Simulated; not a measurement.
# Band gap of BaNaCeNbO6 (F-43m) from density functionals to GW, part 3 of 3

Aim: the gap of BaNaCeNbO6 (F-43m) at several levels of theory on one structure, with the time that each takes.

Density functionals, hybrids and G0W0, plane waves, PAW. Known limits of the many-body steps: finite bands, screening cutoff and k mesh; no spin-orbit coupling in G0W0; no spin polarisation.

So far. Step 11 (G0W0@HSE06, 4×4×4 mesh, 849 empty bands, screening to …): Over all 8 irreducible mesh points the G0W0 gap is 4.950 eV, from k = Γ to k = (0.000, 0.000, 0.250). The HSE06 gap of this run on the mesh is 3.790 eV. Other states bound it: the two that bound the G0W0 gap lie 3.852 eV apart in HSE06, so state for state the correction is 4.950 − 3.852 = +1.098 eV, while gap against gap it is 4.950 − 3.790 = +1.160 eV. G0W0@HSE06 against G0W0@PBE with 889 bands: 4.950 − 4.320 = +0.630 eV.

In doubt: a part-filled 4f shell, where there is one, can sit in one of many states (step 5), so energies may not be the lowest and differences between runs may mislead; one-shot GW on d or f shells is unsure (steps 10, 11, 12), so the values of those runs are not to be relied on; masses and optical values from hybrid runs of this build are listed as unsure, which bears on the screening that GW takes from such a start.

## (13) All levels together

Each gap is the least one over the points named; times are wall times on shared hosts, not benchmarks. A G0W0 time includes the run's own self-consistent start. Runs with listed points see these and the mesh alone, so an edge that moves elsewhere is missed. Rows marked * are further runs, not shown as steps, whose inputs differ from the G0W0 step on the same start in the columns given; solver thresholds can differ too. Rows marked ? have an edge level that the program doubts.

```
       level   mesh       files, cutoff  bands summed, screening                         points  gap (eV)  valence top      conduction bottom  least direct gap (eV)   time
         LDA  6×6×6  soft_1 PAW, 420 eV                        -         mesh and listed points     1.997            Γ                      Γ                  1.997  5.3 s
      PBEsol  6×6×6  soft_1 PAW, 420 eV                        -         mesh and listed points     2.026            Γ                      Γ                  2.026  6.4 s
         PBE  6×6×6  soft_1 PAW, 420 eV                        -                  mesh and path     2.024            Γ                      Γ                  2.024   14 s
     PBE+SOC  6×6×6  soft_1 PAW, 420 eV                        -         mesh and listed points     1.940            Γ  (0.000, 0.000, 0.500)                  1.966   14 s
      r2SCAN  6×6×6  soft_1 PAW, 500 eV                        -         mesh and listed points     2.281            Γ                      Γ                  2.281   13 s
       HSE06  4×4×4  soft_1 PAW, 420 eV                        -         mesh and listed points     3.790            Γ  (0.000, 0.000, 0.500)                  3.874   48 s
        PBE0  4×4×4  soft_1 PAW, 420 eV                        -         mesh and listed points     4.561            Γ  (0.000, 0.000, 0.500)                  4.654   43 s
    DDH-PBE0  4×4×4  soft_1 PAW, 420 eV                        -         mesh and listed points     3.811            Γ  (0.000, 0.000, 0.500)                  3.856   80 s
  G0W0@PBE*?  4×4×4  soft_1 PAW, 420 eV               179, 54 eV  all 8 irreducible mesh points     4.649            Γ                      Γ                  4.649   16 s
  G0W0@PBE*?  4×4×4  soft_1 PAW, 420 eV              434, 108 eV  all 8 irreducible mesh points     4.237            Γ                      Γ                  4.237   28 s
   G0W0@PBE?  4×4×4  soft_1 PAW, 420 eV              889, 180 eV  all 8 irreducible mesh points     4.320            Γ                      Γ                  4.320   51 s
  G0W0@PBE*?  2×2×2  soft_1 PAW, 420 eV              434, 108 eV  all 3 irreducible mesh points     4.280            Γ                      Γ                  4.280   13 s
  G0W0@HSE06  4×4×4  soft_1 PAW, 420 eV              889, 180 eV  all 8 irreducible mesh points     4.950            Γ  (0.000, 0.000, 0.250)                  5.048  2 min
G0W0@PBEsol?  4×4×4  soft_1 PAW, 420 eV              889, 180 eV  all 8 irreducible mesh points     4.394            Γ                      Γ                  4.394   48 s
```

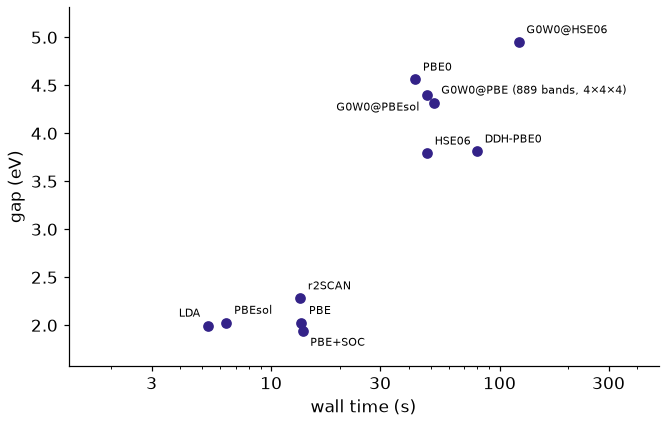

Gap against wall time for the runs shown as steps.

## (14) What came out

```
LDA, over mesh and listed points                                : 1.997 eV
PBEsol, over mesh and listed points                             : 2.026 eV
PBE, over mesh and path                                         : 2.024 eV
PBE+SOC, over mesh and listed points                            : 1.940 eV
r2SCAN, over mesh and listed points                             : 2.281 eV
HSE06, over mesh and listed points                              : 3.790 eV
PBE0, over mesh and listed points                               : 4.561 eV
DDH-PBE0, over mesh and listed points                           : 3.811 eV
G0W0@PBE (889 bands, 4×4×4), over all 8 irreducible mesh points : 4.320 eV
G0W0@HSE06, over all 8 irreducible mesh points                  : 4.950 eV
G0W0@PBEsol, over all 8 irreducible mesh points                 : 4.394 eV
known limits                                                    : finite bands, screening cutoff and k mesh; no spin-orbit coupling in G0W0; no spin polarisation
```

In words: The rows run from 1.940 eV (PBE+SOC) to 4.950 eV (G0W0@HSE06). They differ in mesh, plane-wave cutoff, bands and screening cutoff of G0W0 and the points over which the gap was sought as well as in level, so only pairs that share these are like for like. PBEsol against LDA: 2.026 − 1.997 = +0.029 eV, with the same mesh, files and cutoff, and both edges at the same k points. PBE against PBEsol: 2.024 − 2.026 = −0.002 eV, with the same mesh, files and cutoff, and both edges at the same k points. PBE0 against HSE06: 4.561 − 3.790 = +0.771 eV, with the same mesh, files and cutoff, and both edges at the same k points. DDH-PBE0 against PBE0: 3.811 − 4.561 = −0.750 eV, with the same mesh, files and cutoff, and both edges at the same k points. G0W0@PBEsol against G0W0@PBE with 889 bands: 4.394 − 4.320 = +0.074 eV, with the same mesh, files and cutoffs, and both edges at the same k points. The program doubts an edge level of G0W0@PBE with 889 bands (4×4×4, soft_1 PAW). The program doubts an edge level of G0W0@PBEsol with 889 bands (4×4×4, soft_1 PAW). The dielectric-dependent hybrid took 0.178 of exact exchange, against 0.25 in PBE0. G0W0@PBE (889 bands, 4×4×4) moves the gap of its own start on the mesh by 4.320 − 2.024 = +2.296 eV, between the same two levels. Both edges that PBE shows over mesh and path lie at k points where levels were corrected. Levels at other points were not corrected, so a lower G0W0 gap elsewhere in the zone is not ruled out. G0W0@HSE06 moves the gap of its own start on the mesh by 4.950 − 3.790 = +1.160 eV, with other states at the edges (they lie 3.852 eV apart at the start). Both edges that HSE06 shows over mesh and listed points lie at k points where levels were corrected. G0W0 has the conduction bottom at another k point than that. Levels at other points were not corrected, so a lower G0W0 gap elsewhere in the zone is not ruled out. G0W0@PBEsol moves the gap of its own start on the mesh by 4.394 − 2.026 = +2.368 eV, between the same two levels. Both edges that PBEsol shows over mesh and listed points lie at k points where levels were corrected. Levels at other points were not corrected, so a lower G0W0 gap elsewhere in the zone is not ruled out. What spin-orbit coupling does to the G0W0 levels was not computed, so no sum with the G0W0 gap is formed. For G0W0@PBE: from 179 bands and 54 eV to 889 bands and 180 eV the gap moves by 4.320 − 4.649 = −0.329 eV (rung by rung 4.649, 4.237, 4.320 eV); bands and screening cutoff rise together, so their parts are not told apart. An edge row is in doubt in the runs with 179, 434 and 889 bands, so no limit is drawn and it is not known. The other G0W0 rows are shown at one basis each (889 bands), so their distance from the limit is not known here. With the 2×2×2 mesh in place of the 4×4×4 mesh and all else as in the G0W0@PBE row with 434 bands, the gap differs by 4.280 − 4.237 = +0.043 eV, and that of the start by 2.057 − 2.024 = +0.033 eV. The program doubts an edge level of G0W0@PBE with 434 bands (2×2×2, soft_1 PAW). The program doubts an edge level of G0W0@PBE with 434 bands (4×4×4, soft_1 PAW). For G0W0@PBE (889 bands, 4×4×4): the program marks 24 of the 48 corrected levels as in doubt (Z under floor, energies apart), among them the conduction bottom. For G0W0@HSE06: the program's warnings for this run: metallic iterate. For G0W0@PBEsol: the program marks 24 of the 48 corrected levels as in doubt (Z under floor, energies apart), among them the conduction bottom. The G0W0 runs are scalar-relativistic. The runs have no spin polarisation, and the cell holds Ce; whether a magnetic state lies lower is not shown here. The cell holds Ce; where the f levels lie against the gap was not analysed here. G0W0@PBE runs of this series with other atomic data on the same mesh, not shown as steps, give 4.463 eV (hard PAW, 930 eV, 1298 bands, screening to 234 eV); where bands and cutoffs differ too, the part of the files is not isolated. The program doubts an edge level of G0W0@PBE with 1298 bands (4×4×4, hard PAW).

Measured cost of this study's runs, whether or not they are used above (BaNaCeNbO6, 10 atoms), all on 1 × NVIDIA H100 80GB HBM3 (shared by up to 6 runs) with 2 threads of AMD EPYC 7R13 (Zen 3), shared host:

| run | level | k-mesh | cutoff | empty bands | screening cutoff | frequencies | runs | wall time |
| --- | --- | --- | --- | --- | --- | --- | --- | --- |
| SCF and bands | PBE | 6×6×6 | 420 eV | – | – | – | 1 | 14 s |
| G0W0 | PBE | 2×2×2 to 4×4×4 | 420 eV to 930 eV | 139 to 1258 | 54 eV to 234 eV | contour deformation | 5 | 13 s to 2 min each |
| SCF and bands | HSE06 | 4×4×4 | 420 eV | – | – | – | 1 | 48 s |
| SCF and bands | r2SCAN | 6×6×6 | 500 eV | – | – | – | 1 | 13 s |
| SCF and bands | PBE, spin-orbit | 6×6×6 | 420 eV | – | – | – | 1 | 14 s |
| G0W0 | HSE06 | 4×4×4 | 420 eV | 849 | 180 eV | contour deformation | 1 | 2 min |
| SCF and bands | PBE0 | 4×4×4 | 420 eV | – | – | – | 1 | 43 s |
| SCF and bands | LDA | 6×6×6 | 420 eV | – | – | – | 1 | 5.3 s |
| SCF and bands | PBEsol | 6×6×6 | 420 eV | – | – | – | 1 | 6.4 s |
| G0W0 | PBEsol | 4×4×4 | 420 eV | 849 | 180 eV | contour deformation | 1 | 48 s |
| SCF and bands | dielectric-dependent PBE0 | 4×4×4 | 420 eV | – | – | – | 1 | 80 s |

[Paths, hosts, dates, memory and timing lines, banners, echoed tables and standing remarks are left out of the program output.]

[Logs are printed without paths, hosts, clocks, repeated set-up lines and the standing remarks that a program may print on its own settings, such as how far it seeks lower states.]

[Runs of the session that timed out or met a known fault of the program may be left out.]

[Cells called generated may have been cut or substituted from an entry of the Crystallography Open Database or the Materials Project.]

[Hosts, paths, dates, database ids (printed as entryN), source tags and the programs' standing remarks are cut or masked in the printed files.]

[Where an RPA ε∞ is given, it is that of the G0W0 mesh and is not shown converged in it. Names of k-points follow the symmetry that the program found, which can be lower than the space group named. Band edges on a path are those of the sampled points; other points can move an edge, and change direct to indirect where valleys lie close.]

[Hybrid gaps are those of their k-mesh and are not shown converged in it.]
